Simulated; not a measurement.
Bk: atomic calculation

- system: atomic berkelium (Bk) in the configuration [Rn] 5f9 7s2 (open shells shared over both j by 2j + 1).
- method: Dirac Kohn-Sham, PBEsol, spin-unpolarised, spherical densities, point nucleus (the in-house radial solver)

**Input file**
```
Z 97
configuration [Rn] 5f9 7s2
relativity Dirac
functional pbe_sol,pbe_sol
spin unpolarised
j_filling average
nucleus point
c 137.035999084
```

Energies in input and log are in hartree, lengths in bohr.

Hardware: 1 thread of Arm Neoverse V2, 23 GiB of memory available, shared host.

Launched within a batch (the task file carries these settings):
```bash
python <driver script> task.json out
```

**Output**
```
1s1/2   1   2.0000       -4849.75194758
2s1/2   1   2.0000        -924.33078248
2p1/2   1   2.0000        -892.42922899
2p3/2   1   4.0000        -708.68296609
3s1/2   1   2.0000        -237.18077251
3p1/2   1   2.0000        -222.74986188
3p3/2   1   4.0000        -179.81915571
3d3/2   1   4.0000        -157.59330277
3d5/2   1   6.0000        -149.16822549
4s1/2   1   2.0000         -62.22280613
4p1/2   1   2.0000         -55.63659183
4p3/2   1   4.0000         -44.14299845
4d3/2   1   4.0000         -33.85537013
4d5/2   1   6.0000         -31.78548877
4f5/2   1   6.0000         -18.23029928
4f7/2   1   8.0000         -17.66709295
5s1/2   1   2.0000         -14.10166808
5p1/2   1   2.0000         -11.44605603
5p3/2   1   4.0000          -8.54862600
5d3/2   1   4.0000          -4.69533496
5d5/2   1   6.0000          -4.26493513
5f5/2   1   3.8571          -0.15853758
5f7/2   1   5.1429          -0.10513002
6s1/2   1   2.0000          -1.99306720
6p1/2   1   2.0000          -1.21849551
6p3/2   1   4.0000          -0.77228152
7s1/2   1   2.0000          -0.14651852
Etot -32221.44560274279
Ekin 40859.84525104865
Encl -84484.80193471459
Eh 11924.999029723265
Exc -521.4879488001219
err 2.325413382975571e-09
it 16
```

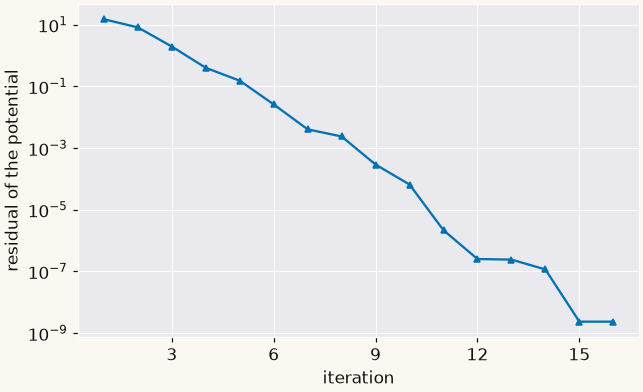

**Figure 1.** Convergence: residual of the potential against the iteration. The residual falls almost steadily, with no more than small rises or pauses. It goes from 15 to 2.3×10⁻⁹ in 16 steps.

**Orbitals**

```
orbital  occupation  energy (eV)  ⟨r⟩ (bohr)  outer maximum (bohr)
     1s           2    −131968.5     0.01257               0.00733
     2s           2     −25152.3     0.05194                0.0446
  2p1/2           2     −24284.2     0.04176                0.0314
  2p3/2           4     −19284.2     0.05271                0.0410
     3s           2      −6454.0      0.1356                 0.126
  3p1/2           2      −6061.3      0.1271                 0.117
  3p3/2           4      −4893.1      0.1467                 0.136
  3d3/2           4      −4288.3      0.1261                 0.104
  3d5/2           6      −4059.1      0.1318                 0.109
     4s           2      −1693.2      0.2934                 0.281
  4p1/2           2      −1513.9      0.2909                 0.276
  4p3/2           4      −1201.2      0.3289                 0.312
  4d3/2           4     −921.252      0.3235                 0.299
  4d5/2           6     −864.927      0.3345                 0.309
  4f5/2           6     −496.072      0.3190                 0.260
  4f7/2           8     −480.746      0.3243                 0.264
     5s           2     −383.726      0.6012                 0.575
  5p1/2           2     −311.463      0.6217                 0.588
  5p3/2           4     −232.620      0.7023                 0.662
  5d3/2           4     −127.767      0.7742                 0.705
  5d5/2           6     −116.055      0.8022                 0.729
     6s           2      −54.234       1.331                  1.21
  6p1/2           2      −33.157       1.491                  1.32
  6p3/2           4      −21.015       1.769                  1.53
  5f5/2       3.857       −4.314       1.227                 0.890
     7s           2       −3.987       3.959                  3.33
  5f7/2       5.143       −2.861       1.285                 0.909
```

**Slater integrals of the outer shells (hartree)**

```
       integral   value
F0(5f7/2,5f7/2)  0.7227
F2(5f7/2,5f7/2)  0.3485
F4(5f7/2,5f7/2)  0.2247
F6(5f7/2,5f7/2)  0.1640
F0(5f7/2,7s1/2)  0.2903
G3(5f7/2,7s1/2)  0.0175
F0(5f7/2,5f5/2)  0.7372
F2(5f7/2,5f5/2)  0.3566
```

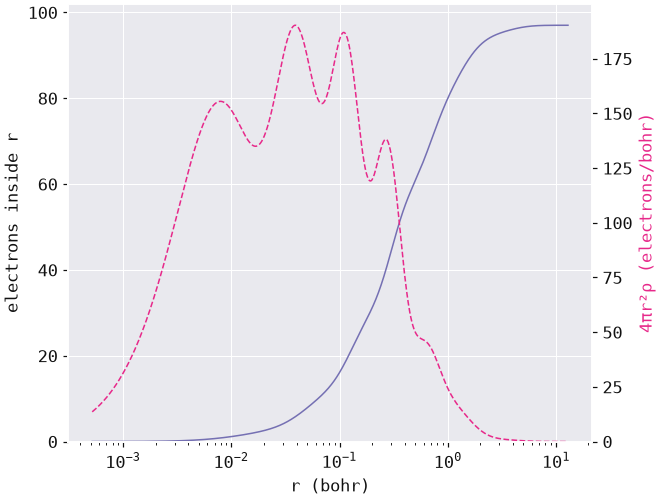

**Figure 2.** The number of electrons inside radius r (solid) and the radial density 4πr²ρ (dashed). The count levels off at 97 electrons. Half of them lie within 0.334 bohr, 90 % within 1.41 bohr and 99 % within 3.95 bohr. The radial density has minima at 0.0168, 0.0685 and 0.192 bohr, where the count stands at 2.1, 10.8 and 30.2; these part the shells that the density resolves.

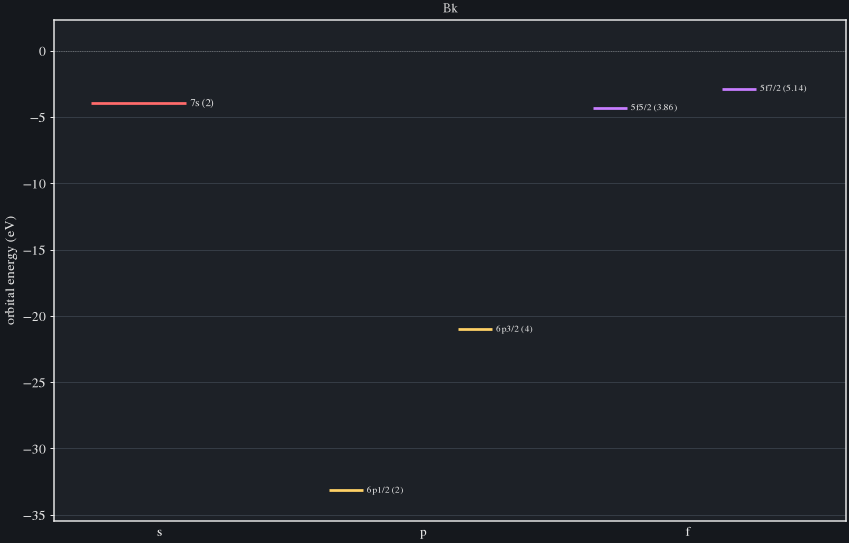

**Figure 3.** The outer levels are drawn by angular momentum (occupations in brackets, the lower j at the left of each column). The highest occupied level is 5f7/2 at −2.86 eV. From the top down the occupied levels run 5f7/2 (−2.86 eV), 7s (−3.99 eV), 5f5/2 (−4.31 eV), 6p3/2 (−21.0 eV), 6p1/2 (−33.2 eV). Spin-orbit splittings: 5f 1.45 eV, 6p 12.1 eV.

**Summary**

- outcome: converged
- total energy: −32221.4456 hartree
- kinetic energy: 40859.8453 hartree
- electron–nucleus energy: −84484.8019 hartree
- Hartree energy: 11924.9990 hartree
- exchange–correlation energy: −521.487949 hartree
- radius at density 0.001 e/bohr³: 5.11 bohr
- SCF iterations: 16

The run behind this took 0.23 s (wall time) on one thread of Arm Neoverse V2. The machine was shared with other jobs.
